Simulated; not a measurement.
## Geometry relaxation of CH$_{5}$BOSi

- system: CH$_{5}$BOSi
- method: RKS PBE-D4/def2-SVP

Figures and captions count atoms from 1; the log counts them from 0 in places.

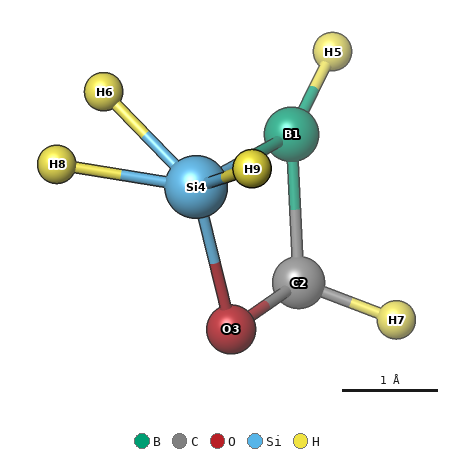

The input geometry (ball-and-stick view, seen at a tilt; atoms are numbered from 1 in the order of the input). Bond lengths as drawn: B–C 1.57 Å, B–H 1.19 Å, B–Si 2.01 Å, C–H 1.10 Å, C–O 1.45 Å, H–Si 1.42 to 1.49 Å and O–Si 1.68 Å.

## Results in brief

| quantity | value |
| --- | --- |
| outcome | converged |
| total energy | −11704.1604 eV |
| mean-field energy | −11703.9898 eV |
| dispersion energy | −0.1706 eV |
| SCF solution under orbital rotations | stable |
| largest force (length of the vector) at the end | 0.031 eV/Å |
| dipole moment | 0.98 D |
| hardware | 2 threads of Arm Neoverse V2, 23 GiB of memory available, shared host |
| wall time | 35 s (CPU time 66 s) |
| peak memory | 0.14 GiB |

## The input
```yaml
crystal:
  periodic: [false, false, false]
  atoms:
    - {symbol: B, position_ang: [1.078821, 0.094668, -0.244870]}
    - {symbol: C, position_ang: [0.246534, -0.797632, 0.746918]}
    - {symbol: O, position_ang: [-1.115237, -0.355810, 0.508589]}
    - {symbol: Si, position_ang: [-0.757023, 0.791249, -0.667794]}
    - {symbol: H, position_ang: [2.251242, 0.127970, -0.443355]}
    - {symbol: H, position_ang: [-0.458439, 0.755544, -2.055588]}
    - {symbol: H, position_ang: [0.518687, -0.653794, 1.803344]}
    - {symbol: H, position_ang: [-1.402298, 0.498134, -1.979937]}
    - {symbol: H, position_ang: [-1.161698, 2.171779, -0.275002]}
basis:
  gaussian: {orbitals: def2-SVP}
hamiltonian: {xc: pbe, dispersion: d4}
relax: {f_tol: 0.03, max_steps: 250}
```

Run as:
```bash
dft run in.yaml --threads 2 --pin off --events-out ev --progress --plain --max-ram 4352MiB
```

## What the program printed
```
Functional definition: PBE
  name "PBE"
  cite "Perdew, Burke & Ernzerhof, Phys. Rev. Lett. 77, 3865 (1996) doi:10.1103/PhysRevLett.77.3865"
  parent pbe
  parameter kappa = 0.804
  parameter beta = 0.06672455060314922
  exchange = pbe_x(kappa = kappa, mu = beta*pi^2/3)
  correlation = pbe_c(beta = beta)
941 factors; their error is unknown
mean field evaluation 1: about -11689.0066 eV, gradient 5.9e1 eV
mean field evaluation 2: about -11516.9478 eV, gradient 2.3e2 eV
mean field evaluation 4: about -11697.1289 eV, gradient 3.0e1 eV
mean field evaluation 8: about -11699.3868 eV, gradient 7.9e-1 eV
mean field evaluation 16: about -11699.3333 eV, gradient 1.5e-3 eV
mean field -11699.33329307 eV, -429.9425684274 hartree, gradient 3.0e-5 eV, S^2 0.000000; 1 other end points of the search recorded, 0 dependent functions left out
the calculation of the forces begins
reference -11699.33332624 eV, -429.9425696465 hartree; 19, 19 occupied and 66, 66 virtual orbitals, 941 factors
relax step   1: F+E_penalty+E_count = -11699.50704834 eV  Δ(F+E_penalty+E_count) = +0.000e0 eV  max|allowed force component| = 5.435e0 eV/Å  Δτ_max = 0.0000 Å  (46 SCF iters, accepted)
these checks for a lower state are left out or cut short: starts, cluster_reference, orbital_swaps, neighbouring_geometries, increment
941 factors; their error is unknown
mean field evaluation 32: about -11700.7089 eV, gradient 2.1e-5 eV
mean field -11700.70889421 eV, -429.9931208368 hartree, gradient 2.1e-5 eV, S^2 0.000000; 0 other end points of the search recorded, 0 dependent functions left out
[... from here on the field's lines of each further geometry are left out, up to the last ...]
relax step   2: F+E_penalty+E_count = -11700.87979666 eV  Δ(F+E_penalty+E_count) = -1.373e0 eV  max|allowed force component| = 1.891e0 eV/Å  Δτ_max = 0.1950 Å  (37 SCF iters, accepted)
relax step   3: F+E_penalty+E_count = -11701.39102931 eV  Δ(F+E_penalty+E_count) = -5.112e-1 eV  max|allowed force component| = 1.210e0 eV/Å  Δτ_max = 0.1950 Å  (37 SCF iters, accepted)
relax step   4: F+E_penalty+E_count = -11701.81423917 eV  Δ(F+E_penalty+E_count) = -4.232e-1 eV  max|allowed force component| = 1.445e0 eV/Å  Δτ_max = 0.1905 Å  (32 SCF iters, accepted)
relax step   5: F+E_penalty+E_count = -11702.44687123 eV  Δ(F+E_penalty+E_count) = -6.326e-1 eV  max|allowed force component| = 1.766e0 eV/Å  Δτ_max = 0.1951 Å  (32 SCF iters, accepted)
relax step   6: F+E_penalty+E_count = -11703.22800092 eV  Δ(F+E_penalty+E_count) = -7.811e-1 eV  max|allowed force component| = 1.676e0 eV/Å  Δτ_max = 0.1945 Å  (31 SCF iters, accepted)
relax step   7: F+E_penalty+E_count = -11703.72947393 eV  Δ(F+E_penalty+E_count) = -5.015e-1 eV  max|allowed force component| = 6.106e-1 eV/Å  Δτ_max = 0.1949 Å  (30 SCF iters, accepted)
relax step   8: F+E_penalty+E_count = -11703.90524770 eV  Δ(F+E_penalty+E_count) = -1.758e-1 eV  max|allowed force component| = 7.226e-1 eV/Å  Δτ_max = 0.1914 Å  (29 SCF iters, accepted)
relax step   9: F+E_penalty+E_count = -11704.01271184 eV  Δ(F+E_penalty+E_count) = -1.075e-1 eV  max|allowed force component| = 4.428e-1 eV/Å  Δτ_max = 0.1987 Å  (29 SCF iters, accepted)
relax step  10: F+E_penalty+E_count = -11704.06434481 eV  Δ(F+E_penalty+E_count) = -5.163e-2 eV  max|allowed force component| = 4.657e-1 eV/Å  Δτ_max = 0.2000 Å  (29 SCF iters, accepted)
relax step  11: F+E_penalty+E_count = -11704.08516233 eV  Δ(F+E_penalty+E_count) = -2.082e-2 eV  max|allowed force component| = 3.853e-1 eV/Å  Δτ_max = 0.0872 Å  (29 SCF iters, accepted)
relax step  12: F+E_penalty+E_count = -11704.09332974 eV  Δ(F+E_penalty+E_count) = -8.167e-3 eV  max|allowed force component| = 9.708e-2 eV/Å  Δτ_max = 0.0311 Å  (30 SCF iters, accepted)
relax step  13: F+E_penalty+E_count = -11704.09747889 eV  Δ(F+E_penalty+E_count) = -4.149e-3 eV  max|allowed force component| = 1.174e-1 eV/Å  Δτ_max = 0.0297 Å  (30 SCF iters, accepted)
relax step  14: F+E_penalty+E_count = -11704.10508047 eV  Δ(F+E_penalty+E_count) = -7.602e-3 eV  max|allowed force component| = 1.792e-1 eV/Å  Δτ_max = 0.0678 Å  (30 SCF iters, accepted)
relax step  15: F+E_penalty+E_count = -11704.12350919 eV  Δ(F+E_penalty+E_count) = -1.843e-2 eV  max|allowed force component| = 5.597e-1 eV/Å  Δτ_max = 0.1950 Å  (37 SCF iters, accepted)
relax step  16: F+E_penalty+E_count = -11704.13435225 eV  Δ(F+E_penalty+E_count) = -1.084e-2 eV  max|allowed force component| = 5.706e-1 eV/Å  Δτ_max = 0.0879 Å  (30 SCF iters, accepted)
relax step  17: F+E_penalty+E_count = -11704.14326580 eV  Δ(F+E_penalty+E_count) = -8.914e-3 eV  max|allowed force component| = 6.692e-1 eV/Å  Δτ_max = 0.1204 Å  (30 SCF iters, accepted)
relax step  18: F+E_penalty+E_count = -11704.06471526 eV  Δ(F+E_penalty+E_count) = +7.855e-2 eV  max|allowed force component| = 1.282e0 eV/Å  Δτ_max = 0.1852 Å  (36 SCF iters, rejected (line search))
relax step  19: F+E_penalty+E_count = -11704.15628072 eV  Δ(F+E_penalty+E_count) = -1.301e-2 eV  max|allowed force component| = 2.462e-1 eV/Å  Δτ_max = 0.0819 Å  (30 SCF iters, accepted)
relax step  20: F+E_penalty+E_count = -11704.13811282 eV  Δ(F+E_penalty+E_count) = +1.817e-2 eV  max|allowed force component| = 5.665e-1 eV/Å  Δτ_max = 0.0495 Å  (30 SCF iters, rejected (line search))
relax step  21: F+E_penalty+E_count = -11704.15926753 eV  Δ(F+E_penalty+E_count) = -2.987e-3 eV  max|allowed force component| = 1.225e-1 eV/Å  Δτ_max = 0.0237 Å  (31 SCF iters, accepted)
relax step  22: F+E_penalty+E_count = -11704.15714705 eV  Δ(F+E_penalty+E_count) = +2.120e-3 eV  max|allowed force component| = 2.183e-1 eV/Å  Δτ_max = 0.0444 Å  (30 SCF iters, rejected (line search))
the calculation of the forces begins
reference -11703.98976743 eV, -430.1136907038 hartree; 19, 19 occupied and 66, 66 virtual orbitals, 941 factors
relax step  23: F+E_penalty+E_count = -11704.16035613 eV  Δ(F+E_penalty+E_count) = -1.089e-3 eV  max|allowed force component| = 2.229e-2 eV/Å  Δτ_max = 0.0135 Å  (31 SCF iters, accepted)
941 factors; their error is unknown
mean field evaluation 192: about -11704.0484 eV, gradient 8.8e-2 eV
```

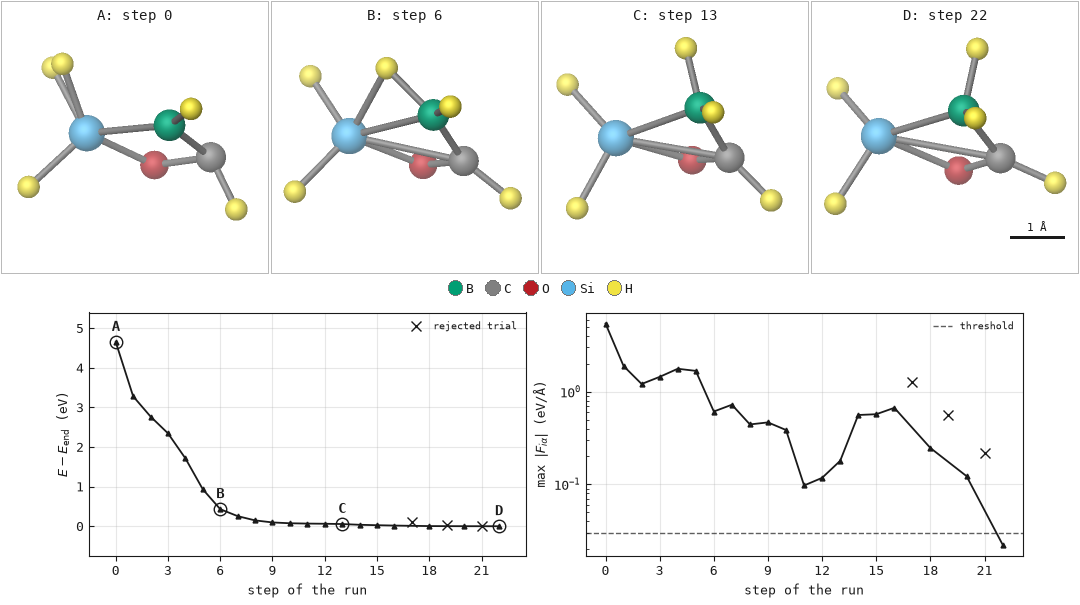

Frames of the relaxation (ball-and-stick view, seen at a tilt) above the curves, on which the letters mark them (the first geometry is step 0 here and step 1 in the log).

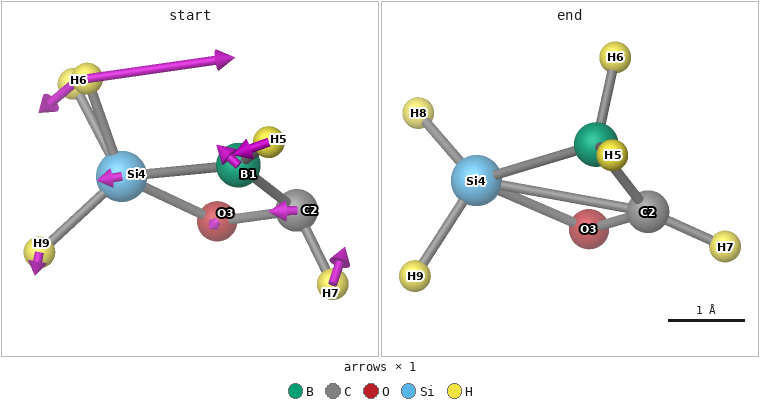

Before (left) and after (right) the relaxation, at one scale (ball-and-stick view, seen at a tilt). The pink arrows give the displacements, at true length. The atom that moves furthest after the best rigid fit is H6 (2.02 Å). By element the largest moves are H 2.02 Å, B 0.40 Å, C 0.39 Å, Si 0.34 Å, O 0.16 Å. Among the contacts that change: B1–H6 2.465 → 1.243 Å, Si4–H6 1.420 → 2.565 Å, O3–Si4 1.682 → 1.868 Å, C2–O3 1.451 → 1.300 Å. New bonds form: B1–H6 (2.47 → 1.24 Å). Bonds break: Si4–H6 (1.42 → 2.56 Å). Among the angles that change: B1–C2–H7 113.6° → 133.1°, Si4–B1–H5 148.9° → 132.6°, O3–Si4–H9 112.9° → 101.3°. The energy falls by 4.653 eV in 22 geometry steps. The largest force component goes from 5.4 to 0.022 eV/Å. The line search rejected the trial steps at points 17, 19, 21 (counted from 0) and went back. (Atoms are counted from 1 in the order of the input.)

```
mean field -11703.98973402 eV, -430.1136894761 hartree, gradient 1.1e-5 eV, S^2 0.000000; 1 other end points of the search recorded, 0 dependent functions left out
the calculation of the forces begins
reference -11703.98976743 eV, -430.1136907038 hartree; 19, 19 occupied and 66, 66 virtual orbitals, 941 factors
Total energy: -11704.16038953 eV, -430.1199609505 hartree
Atom 0 at     0.925320     0.180317    -0.608987 Å, force     0.011817    -0.022288    -0.017614 eV/Å
Atom 1 at     0.147819    -0.450753     0.596023 Å, force    -0.017844     0.014431     0.013245 eV/Å
Atom 2 at    -1.128484    -0.206544     0.554737 Å, force     0.005084    -0.016119     0.001355 eV/Å
Atom 3 at    -0.881696     1.080313    -0.777295 Å, force    -0.006702     0.017502     0.013292 eV/Å
Atom 4 at     2.057888     0.616993    -0.511878 Å, force    -0.002817     0.004150    -0.001278 eV/Å
Atom 5 at     0.821157    -0.706898    -1.473492 Å, force     0.008657     0.000588     0.000835 eV/Å
Atom 6 at     0.465711    -1.072997     1.469085 Å, force    -0.001886     0.003940    -0.007598 eV/Å
Atom 7 at    -1.953585     0.849882    -1.813831 Å, force     0.002967    -0.003397    -0.001387 eV/Å
Atom 8 at    -1.253541     2.341795    -0.042058 Å, force     0.000724     0.001194    -0.000850 eV/Å
Dipole moment:    -0.145764    -0.025467     0.141876 e Å
```

## Trajectory as extended XYZ (Å, eV, eV/Å), 11 of the 23 frames kept, from step=1 to step=23
```
9
Properties=species:S:1:pos:R:3:forces:R:3 step=1 energy=-11699.50705
B     1.0788    0.0947   -0.2449    0.1313  -1.7157   1.1384
C     0.2465   -0.7976    0.7469    1.3359   3.7150  -2.2551
O    -1.1152   -0.3558    0.5086   -2.0143  -0.6480  -0.2320
Si   -0.7570    0.7912   -0.6678    0.8699   0.6716   5.4351
H     2.2512    0.1280   -0.4434    0.4166   0.2618  -0.3962
H    -0.4584    0.7555   -2.0556    2.1837  -0.9443  -2.5830
H     0.5187   -0.6538    1.8033   -0.0432  -1.0685   0.5973
H    -1.4023    0.4981   -1.9799   -2.5489  -0.1324  -1.4461
H    -1.1617    2.1718   -0.2750   -0.3310  -0.1395  -0.2583
9
Properties=species:S:1:pos:R:3:forces:R:3 step=3 energy=-11701.39103
B     1.1381    0.1122   -0.2508   -0.0594  -0.1572  -0.3017
C     0.2562   -0.5308    0.7418   -0.5392  -0.1761   0.8232
O    -1.1858   -0.3690    0.4937    0.8072  -0.1725   0.2773
Si   -0.7331    0.8441   -0.5816   -0.5859   0.4161  -0.6432
H     2.3115    0.1778   -0.5252   -0.1389   0.2077  -0.0357
H    -0.2309    0.4472   -2.0186    0.9084  -0.5351   0.7097
H     0.4847   -0.8981    1.8074   -0.2333   0.2162  -1.2100
H    -1.5827    0.6442   -1.9668   -0.2376   0.1004   0.2595
H    -1.2573    2.2046   -0.3076    0.0787   0.1005   0.1208
9
Properties=species:S:1:pos:R:3:forces:R:3 step=5 energy=-11702.44687
B     1.0839    0.1029   -0.3292    0.1092  -0.0787  -1.1506
C     0.2315   -0.4963    0.7068   -1.1152  -0.2100   0.1138
O    -1.1966   -0.3587    0.5097    0.8693  -0.2041   0.2728
Si   -0.8164    0.8564   -0.6070   -1.7664   0.3205  -1.4933
H     2.2633    0.2343   -0.5621   -0.2180   0.1631  -0.0732
H     0.0722    0.2970   -1.8355    1.6759  -0.5591   1.5953
H     0.4804   -0.9108    1.7190    0.0542   0.2765  -0.4432
H    -1.6861    0.6650   -1.9341    0.0759   0.1239   0.7913
H    -1.2317    2.2423   -0.2753    0.3151   0.1680   0.3871
9
Properties=species:S:1:pos:R:3:forces:R:3 step=8 energy=-11703.90525
B     1.0130    0.0624   -0.4863   -0.0546   0.1478  -0.2741
C     0.1799   -0.4657    0.6082   -0.4851  -0.1717   0.7226
O    -1.2178   -0.3894    0.4529    0.3168  -0.1772  -0.0487
Si   -0.9397    0.8769   -0.6684    0.0600   0.2025   0.0436
H     2.1721    0.3658   -0.5671    0.1310   0.1064   0.0566
H     0.4121    0.0098   -1.5811    0.0470  -0.3159  -0.3539
H     0.4761   -0.7835    1.6395   -0.0576   0.2103  -0.2921
H    -1.7839    0.7018   -1.9070    0.0536   0.1338   0.0829
H    -1.1113    2.2541   -0.0985   -0.0112  -0.1359   0.0632
9
Properties=species:S:1:pos:R:3:forces:R:3 step=10 energy=-11704.06435
B     0.9724    0.0459   -0.5753    0.2776   0.0544  -0.2747
C     0.1514   -0.4414    0.5812   -0.1301  -0.1633   0.4657
O    -1.2173   -0.4628    0.3956    0.2536  -0.1376   0.2784
Si   -0.9167    0.9046   -0.6333    0.0971   0.2827  -0.4233
H     2.1139    0.4659   -0.5567   -0.1233  -0.0779   0.0606
H     0.5084   -0.3707   -1.6433    0.0036   0.0374  -0.0527
H     0.4761   -0.5945    1.6425   -0.2081   0.0552  -0.1771
H    -1.7130    0.8961   -1.8971   -0.1344  -0.0545  -0.0958
H    -1.1747    2.1889    0.0786   -0.0359   0.0034   0.2189
9
Properties=species:S:1:pos:R:3:forces:R:3 step=12 energy=-11704.09333
B     0.9840    0.0341   -0.5962   -0.0971   0.0093  -0.0513
C     0.1495   -0.4314    0.5797   -0.0448   0.0046   0.0950
O    -1.2036   -0.4454    0.3965    0.0685  -0.0537   0.0575
Si   -0.8999    0.9232   -0.6645    0.0208   0.0621  -0.0863
H     2.1208    0.4415   -0.5393    0.0429   0.0094  -0.0095
H     0.5415   -0.3949   -1.6724    0.0355  -0.0183   0.0534
H     0.4521   -0.5448    1.6474   -0.0027  -0.0530  -0.0639
H    -1.7519    0.9026   -1.9011    0.0000  -0.0071  -0.0162
H    -1.1918    2.1471    0.1421   -0.0232   0.0467   0.0214
9
Properties=species:S:1:pos:R:3:forces:R:3 step=14 energy=-11704.10508
B     0.9738    0.0618   -0.5987    0.0003   0.1385  -0.0278
C     0.1492   -0.4295    0.5830   -0.0516  -0.1042   0.1792
O    -1.1914   -0.4053    0.4289    0.0961   0.0957  -0.1151
Si   -0.8933    0.9602   -0.6844    0.0343  -0.0362  -0.0184
H     2.1210    0.4555   -0.5374   -0.0631  -0.0234  -0.0119
H     0.5729   -0.4499   -1.6493   -0.0096  -0.0301  -0.0123
H     0.4689   -0.6342    1.6310    0.0150  -0.0248   0.0079
H    -1.7690    0.8961   -1.9046   -0.0322   0.0027   0.0041
H    -1.2315    2.1774    0.1239    0.0108  -0.0182  -0.0058
9
Properties=species:S:1:pos:R:3:forces:R:3 step=16 energy=-11704.13435
B     0.9467    0.1579   -0.5946   -0.0245  -0.1408  -0.2928
C     0.1484   -0.4368    0.5993    0.3666  -0.2709   0.5706
O    -1.1461   -0.2852    0.4967   -0.1160   0.0740  -0.0635
Si   -0.8726    1.0473   -0.7570   -0.1257   0.0055  -0.0451
H     2.1028    0.5344   -0.5343   -0.0797   0.0034  -0.0081
H     0.6806   -0.6134   -1.5531    0.1006   0.1546   0.2711
H     0.4900   -0.9091    1.5765   -0.2169   0.1860  -0.5051
H    -1.8705    0.8796   -1.8856    0.0727   0.0157   0.1118
H    -1.2786    2.2574    0.0444    0.0229  -0.0275  -0.0389
9
Properties=species:S:1:pos:R:3:forces:R:3 step=19 energy=-11704.15628
B     0.9206    0.1711   -0.6118    0.0530   0.1420  -0.0800
C     0.1456   -0.4484    0.5915    0.1623  -0.2462   0.2367
O    -1.1282   -0.2057    0.5608   -0.2459   0.0038   0.0144
Si   -0.8877    1.0717   -0.7651    0.0818   0.1406  -0.1563
H     2.0468    0.6229   -0.5045    0.0053  -0.0260  -0.0019
H     0.8238   -0.6981   -1.4904   -0.0016  -0.0397  -0.0105
H     0.4614   -1.0674    1.4693    0.0362   0.0382  -0.0272
H    -1.9442    0.8393   -1.8143   -0.0547   0.0062   0.0154
H    -1.2375    2.3467   -0.0432   -0.0365  -0.0190   0.0094
9
Properties=species:S:1:pos:R:3:forces:R:3 step=21 energy=-11704.15927
B     0.9254    0.1828   -0.6110    0.0975  -0.0148   0.0342
C     0.1504   -0.4429    0.5985   -0.0580  -0.1225  -0.0458
O    -1.1285   -0.2149    0.5441    0.0011   0.0418   0.0473
Si   -0.8791    1.0798   -0.7776   -0.0752   0.0194  -0.0122
H     2.0608    0.6124   -0.5151   -0.0098   0.0203  -0.0157
H     0.8168   -0.7090   -1.4706   -0.0010   0.0088   0.0134
H     0.4635   -1.0663    1.4732    0.0219   0.0445  -0.0092
H    -1.9527    0.8544   -1.8132    0.0115  -0.0018  -0.0154
H    -1.2560    2.3359   -0.0361    0.0120   0.0042   0.0034
9
Properties=species:S:1:pos:R:3:forces:R:3 step=23 energy=-11704.16036
B     0.9253    0.1803   -0.6090    0.0118  -0.0223  -0.0176
C     0.1478   -0.4508    0.5960   -0.0178   0.0144   0.0132
O    -1.1285   -0.2065    0.5547    0.0051  -0.0161   0.0014
Si   -0.8817    1.0803   -0.7773   -0.0067   0.0175   0.0133
H     2.0579    0.6170   -0.5119   -0.0028   0.0042  -0.0013
H     0.8212   -0.7069   -1.4735    0.0087   0.0006   0.0008
H     0.4657   -1.0730    1.4691   -0.0019   0.0039  -0.0076
H    -1.9536    0.8499   -1.8138    0.0030  -0.0034  -0.0014
H    -1.2535    2.3418   -0.0421    0.0007   0.0012  -0.0008
```

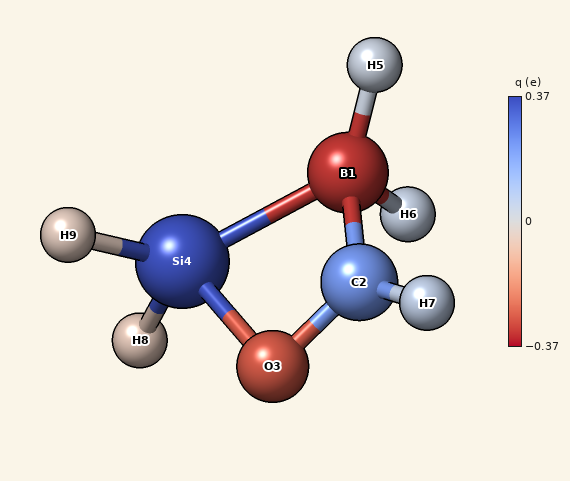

Mulliken charges, as the colour of each atom (ball-and-stick view, seen at a tilt; atoms are numbered from 1 in the order of the input). By element: B −0.33, C +0.22, O −0.28, Si +0.35 and H −0.05 to +0.05 e.
